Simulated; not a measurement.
# Infrared lines of CdAs₂

CdAs₂ (space group I4₁22, No. 98); a = 7.855 Å and c = 4.612 Å. The modes were computed with LDA by linear response (a plane-wave cutoff of 420 eV and 8 × 8 × 8 k-points), at the computed lattice constants. Each line is drawn with a width of 12 cm⁻¹, chosen for the plot; the lines are those of transverse modes, and the longitudinal ones of polar modes lie higher.

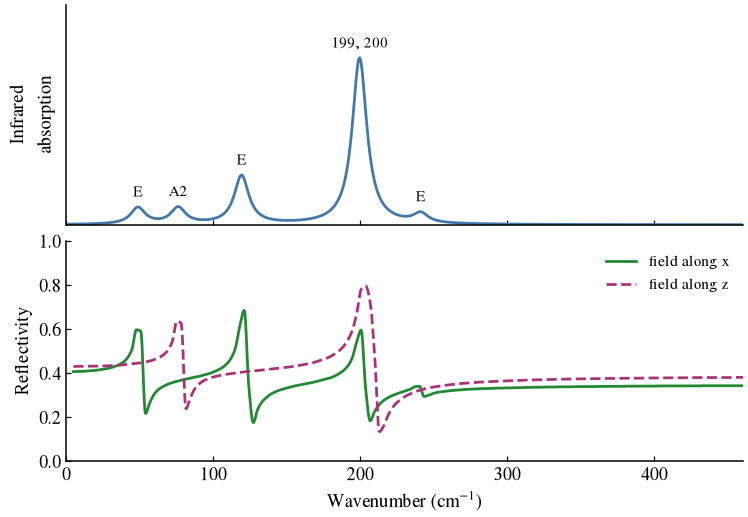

Of the 18 modes at the zone centre three are acoustic. The other 15 lie at 11 frequencies. The strongest infrared line is the one at 199.9 cm⁻¹. The reflectivity treats each mode as an oscillator whose damping is assumed to be 2 % of its frequency.

| frequency (cm⁻¹) | modes | infrared (strongest = 100) |
| --- | --- | --- |
| 48.9 | 2 | 16 |
| 76.3 | 1 | 16 |
| 110.9 | 1 | 0 |
| 119.4 | 2 | 48 |
| 137.3 | 1 | 0 |
| 189.3 | 1 | 0 |
| 199.4 | 2 | 66 |
| 199.9 | 1 | 100 |
| 218.9 | 1 | 0 |
| 241.3 | 2 | 9.5 |
| 256.8 | 1 | 0 |

Run time: 50 min on 4 threads of Intel Xeon at 2.50GHz (Skylake/Cascade Lake), shared host (DFPT phonons, LDA, CdAs2, 6 atoms, k-mesh 8×8×8, cutoff 420 eV).
